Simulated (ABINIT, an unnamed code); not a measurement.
# A GW chain in ABINIT: ZnCl2 (P4_2/nmc), part 3 of 3

Aim: the G0W0 gap of ZnCl2 (P4_2/nmc) on LDA, step by step.

ABINIT 10.8.3; LDA and many-body steps on it, plane waves. Known limits of the many-body steps: not at the basis limit; d shell near the gap, gap tends to lie low; coarse k mesh.

So far. Step 3 (Bands along the symmetry lines): The gap is 3.511 eV, as in the run before at this level. Step 4 (Empty states on the mesh, 4×4×1 mesh, 516 bands): On this mesh the gap is 3.511 eV.

The database entry behind the starting cell has ideal inner coordinates that were not refined, so it need not match the best structure at ambient conditions.

### Step 5. Screening, 4×4×1 mesh, 211 bands, screening to 141.5 eV

The RPA dielectric matrix is built and inverted for each q.

This step: RPA screening on LDA, plane waves, norm-conserving pseudopotentials.

File run.abi:

```
acell 3*1.0 Angstrom
rprim 
  3.700000000000 0.000000000000 0.000000000000
  0.000000000000 3.700000000000 0.000000000000
  0.000000000000 0.000000000000 10.670000000000
ntypat 2
znucl 30 17
natom 6
typat 1 1 2 2 2 2
xred 
  0.000000000000 0.000000000000 0.000000000000
  0.500000000000 0.500000000000 0.500000000000
  0.000000000000 0.500000000000 0.125000000000
  0.000000000000 0.500000000000 0.625000000000
  0.500000000000 0.000000000000 0.375000000000
  0.500000000000 0.000000000000 0.875000000000
pp_dirpath "pseudos"
pseudos "Zn.upf, Cl.upf"
ecut 30
ngkpt 4 4 1
nshiftk 1
shiftk 0 0 0
kptopt 1
chksymbreak 0
istwfk *1
occopt 1
irdwfk 1
optdriver 3
nband 211
ecuteps 5.2
inclvkb 2
awtr 1
symchi 1
indata_prefix "in"
outdata_prefix "out"
tmpdata_prefix "tmp"
```

On the command line:

```
$ OMP_NUM_THREADS=1 mpirun -n 4 abinit run.abi > log
```

Numbers of over 12 decimals in the logs are rounded to 6 here.

Output:

```text
.Version 10.8.3 of ABINIT. v10.8.2 released Aug 2026.

 Symmetries : space group P4_2/n m c (#137); Bravais tP (primitive tetrag.)
[... echo of the input left out ...]
== DATASET  1 ==================================================================
-   mpi_nproc: 4, omp_nthreads: 1 (-1 if OMP is not activated)

--- !DatasetInfo
iteration_state: {dtset: 1, }
dimensions: {natom: 6, nkpt: 6, mband: 211, nsppol: 1, nspinor: 1, nspden: 1, mpw: 7785, }
cutoff_energies: {ecut:  30.0, pawecutdg:  -1.0, }
electrons: {nelect:   6.80000000E+01, charge:   0.00000000E+00, occopt:   1.00000000E+00, tsmear:   1.00000000E-02, }

 SCREENING: Calculation of the susceptibility and dielectric matrices

 Based on a program developped by R.W. Godby, V. Olevano, G. Onida, and L. Reining.
 Incorporated in ABINIT by V. Olevano, G.-M. Rignanese, and M. Torrent.
.Using double precision arithmetic ; gwpc =  8

[... cell and pseudopotentials left out ...]
--------------------------------------------------------------------------------

 ==== K-mesh for the wavefunctions ====
 Number of points in the irreducible wedge :     6
[... list of points left out ...]
 Together with 16 symmetry operations and time-reversal symmetry
 yields    16 points in the full Brillouin Zone.

 ==== Q-mesh for the screening function ====
 Number of points in the irreducible wedge :     6
[... list of points left out ...]
 Together with 16 symmetry operations and time-reversal symmetry
 yields    16 points in the full Brillouin Zone.

 setmesh: FFT mesh size selected  =    32x   32x   80
          total number of points  =        81920

 vcoul_init : cutoff-mode = AUXILIARY_FUNCTION
 q-points for optical limit:   1
     1)      0.000010    0.000020    0.000030

- screening: taking advantage of time-reversal symmetry
- Maximum band index for partially occupied states nbvw = 34
- Remaining bands to be divided among processors   nbcw = 177
- Number of bands treated by each node ~44

 Number of electrons calculated from density =   68.0000; Expected =   68.0000
 average of density, n =  0.068983
 r_s =    1.5126
 omega_plasma =   25.3354 [eV]

 calculating chi0 at frequencies [eV] :
  1    0.000000E+00    0.000000E+00
  2    0.000000E+00    2.533540E+01

--------------------------------------------------------------------------------
  q-point number  1        q = ( 0.000000, 0.000000, 0.000000) [r.l.u.]
--------------------------------------------------------------------------------
[... chi0 elements left out ...]
 For q-point:  0.000010 0.000020 0.000030
  dielectric constant =   3.2905
  dielectric constant without local fields =   3.8222

  Average fulfillment of the sum rule on Im[epsilon] for q-point    1 :     48.13  [%]
[... wings left out ...]
  q-point number  2        q = ( 0.250000, 0.000000, 0.000000) [r.l.u.]
--------------------------------------------------------------------------------
[... chi0 elements left out ...]
  Average fulfillment of the sum rule on Im[epsilon] for q-point    2 :     49.78  [%]

 [... 4 further q-points ...]
```

Numbers from this step:

| Property | Result |
| --- | --- |
| ε∞ with local fields, on this mesh, along the program's q direction | 3.291 |
| the same without local fields | 3.822 |
| plasma frequency | 25.34 eV |
| plane waves in the screening matrix | 545 |

Local fields lower ε∞ by 14 %. On a Γ-centred mesh this coarse the value itself is usually too large, while a short band sum pulls it down.

### Step 6. Self-energy, 4×4×1 mesh, 211 bands, screening to 141.5 eV

The self-energy is evaluated for the states that the input lists, and the levels follow from it, in one-shot runs by the linearised quasiparticle equation.

This step: G0W0 on LDA, plane waves, norm-conserving pseudopotentials.

run.abi, as its differences from that of step 5:

```diff
@@ -27,8 +27,15 @@
 irdwfk 1
-optdriver 3
+optdriver 4
 nband 211
+gwcalctyp 0
+ecutsigx 30
+symsigma 1
+nkptgw 1
+kptgw 
+  0.0000000000 0.0000000000 0.0000000000
+bdgw 
+  33 36
 ecuteps 5.2
-inclvkb 2
-awtr 1
-symchi 1
+irdscr 1
+ppmodel 1
 indata_prefix "in"
```

Output:

```text
.Version 10.8.3 of ABINIT. v10.8.2 released Aug 2026.

 Symmetries : space group P4_2/n m c (#137); Bravais tP (primitive tetrag.)
[... echo of the input left out ...]
== DATASET  1 ==================================================================
-   mpi_nproc: 4, omp_nthreads: 1 (-1 if OMP is not activated)

--- !DatasetInfo
iteration_state: {dtset: 1, }
dimensions: {natom: 6, nkpt: 6, mband: 211, nsppol: 1, nspinor: 1, nspden: 1, mpw: 7785, }
cutoff_energies: {ecut:  30.0, pawecutdg:  -1.0, }
electrons: {nelect:   6.80000000E+01, charge:   0.00000000E+00, occopt:   1.00000000E+00, tsmear:   1.00000000E-02, }

 SIGMA: Calculation of the GW corrections

 Based on a program developped by R.W. Godby, V. Olevano, G. Onida, and L. Reining.
 Incorporated in ABINIT by V. Olevano, G.-M. Rignanese, and M. Torrent.
.Using double precision arithmetic ; gwpc =  8

[... cell and pseudopotentials left out ...]
--------------------------------------------------------------------------------

 ==== K-mesh for the wavefunctions ====
 Number of points in the irreducible wedge :     6
[... list of points left out ...]
 Together with 16 symmetry operations and time-reversal symmetry
 yields    16 points in the full Brillouin Zone.

 ==== Q-mesh for screening function ====
 Number of points in the irreducible wedge :     6
[... list of points left out ...]
 Together with 16 symmetry operations and time-reversal symmetry
 yields    16 points in the full Brillouin Zone.

 vcoul_init : cutoff-mode = AUXILIARY_FUNCTION
 q-points for optical limit:   1
     1)      0.000010    0.000020    0.000030
 setmesh: FFT mesh size selected  =    36x   36x  100
          total number of points  =       129600

 Number of electrons calculated from density =   68.0000; Expected =   68.0000
 average of density, n =  0.068983
 r_s =    1.5126
 omega_plasma =   25.3354 [eV]

 === KS Band Gaps ===
  >>>> For spin  1
   Minimum direct gap =   3.5111 [eV], located at k-point      :   0.0000  0.0000  0.0000
   Fundamental gap    =   3.5111 [eV], Top of valence bands at :   0.0000  0.0000  0.0000
                                       Bottom of conduction at :   0.0000  0.0000  0.0000
 SIGMA fundamental parameters:
 PLASMON POLE MODEL  1
 number of plane-waves for SigmaX                 7785
 number of plane-waves for SigmaC and W            545
 number of plane-waves for wavefunctions          7785
 number of bands                                   211
 number of independent spin polarizations            1
 number of spinorial components                      1
 number of k-points in IBZ                           6
 number of q-points in IBZ                           6
 number of symmetry operations                      16
 number of k-points in BZ                           16
 number of q-points in BZ                           16
 number of frequencies for dSigma/dE                 9
 frequency step for dSigma/dE [eV]                0.25
 number of omega for Sigma on real axis              0
 max omega for Sigma on real axis  [eV]           0.00
 zcut for avoiding poles [eV]                     0.10

 EPSILON^-1 parameters (SCR file):
 dimension of the eps^-1 matrix on file            545
 dimension of the eps^-1 matrix used               545
 number of plane-waves for wavefunctions          7785
 number of bands                                   211
 number of q-points in IBZ                           6
 number of frequencies                               2
 number of real frequencies                          1
 number of imag frequencies                          1

 matrix elements of self-energy operator (all in [eV])

 Perturbative Calculation

--- !SelfEnergy_ee
iteration_state: {dtset: 1, }
kpoint     : [   0.000,    0.000,    0.000, ]
spin       : 1
KS_gap     :    3.511
QP_gap     :    6.204
Delta_QP_KS:    2.693
data: !SigmaeeData |
     Band     E0 <VxcDFT>   SigX SigC(E0)      Z dSigC/dE  Sig(E)    E-E0       E
       33  -0.041 -16.194 -20.787   2.777   0.795  -0.258 -17.638  -1.444  -1.484
       34  -0.041 -16.194 -20.787   2.777   0.795  -0.258 -17.638  -1.444  -1.484
       35   3.471 -11.669  -6.931  -3.241   0.835  -0.198 -10.419   1.250   4.720
       36   4.779 -13.616  -8.602  -3.304   0.823  -0.215 -12.209   1.407   6.186

== END DATASET(S) ==============================================================
================================================================================

 -outvars: echo values of variables after computation  --------
           etotal      0.0000000000E+00
            nband         211
             nkpt           6
          spgroup         137
 [... the other variables as echoed above ...]

 Calculation completed.
```

This step gave:

* G0W0 gap on the points computed: 6.204 eV
* starting gap on the mesh: 3.511 eV
* k of the valence top: 0, 0, 0
* k of the conduction bottom: 0, 0, 0
* Z at the valence top: 0.795
* Z at the conduction bottom: 0.835
* least direct G0W0 gap on the computed points: 6.204 eV

The gap on the mesh goes from 3.51 eV to 6.20 eV, a correction of +2.69 eV.

Limits: finite bands, cutoff and mesh; d shell near the gap, gap tends to lie low; coarse k mesh. v1 is the top filled band, c1 the lowest empty one. The levels before and after the correction (eV, zero at the valence-band top of each column):

```tsv
	conduction bottom	valence top
Kohn-Sham	3.51	0.00
G0W0	6.20	0.00
```

```tsv
	level	energy (eV)
Kohn-Sham	Γ v2-v1	0.000
Kohn-Sham	Γ c1	3.511
Kohn-Sham	Γ c2	4.820
G0W0	Γ v2-v1	0.000
G0W0	Γ c1	6.204
G0W0	Γ c2	7.670
```

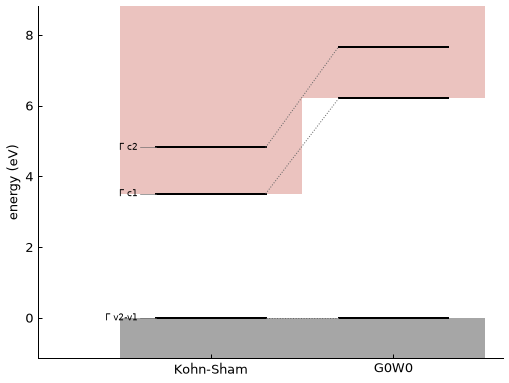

Levels before and after the correction. Shaded: valence and conduction bands.

### Step 8. Summary of results

```yaml
lda_gap: 3.51 eV, direct
g0w0_gap_on_the_mesh: 6.20 eV
gw_settings: 4×4×1 mesh, 211 bands, screening to 141.5 eV, Godby-Needs plasmon pole
known_limits: not at the basis limit; d shell near the gap, gap tends to lie low; coarse k mesh
```

G0W0 moves the gap on the mesh from 3.51 eV to 6.20 eV (+2.69 eV), with Z of 0.80 and 0.83 at the edges. Local fields lower the RPA ε∞ on this mesh from 3.82 to 3.29; a Γ-centred mesh this coarse tends to raise both, most where the direct gap is narrow, while a short band sum lowers them. Only 1 of the mesh's irreducible points was corrected, so a valley elsewhere could overtake. The dearest step here is «empty states on the mesh». Bands and cutoff are finite, so the gap is not at the basis limit. The miss can reach some tenths of an eV and take either sign; the mesh is an error of its own. In the G0W0 run levels were corrected at 1 k point alone, so a gap called «on the mesh» is the least over those, and an edge elsewhere would be missed. The 4×4×1 mesh is coarse for this cell, which bears on the long-range parts of exchange and screening. A d shell, filled or nearly so, lies near the gap. One-shot GW converges very slowly in bands there, not always from below, and on a semilocal start the gap tends to come out low; starts rich in exact exchange can overshoot instead.

[Paths, hosts, dates, memory and timing lines, banners, echoed tables and standing remarks are left out of the program output.]

[Logs are printed without paths, hosts, clocks, repeated set-up lines and the standing remarks that a program may print on its own settings, such as how far it seeks lower states.]

[Runs of the session that timed out or met a known fault of the program may be left out.]

[Hosts, paths, dates, database ids (printed as entryN), source tags and the programs' standing remarks are cut or masked in the printed files.]

[G0W0 gaps are taken among the corrected bands and points alone; a level outside them can change the order at an edge.]

[Where the unnamed code stands beside ABINIT at settings called matched, ABINIT's density can come from a denser mesh and the files from another edition; pairs whose starting gaps differed by over 0.03 eV were left out, so agreement reads better than it is.]
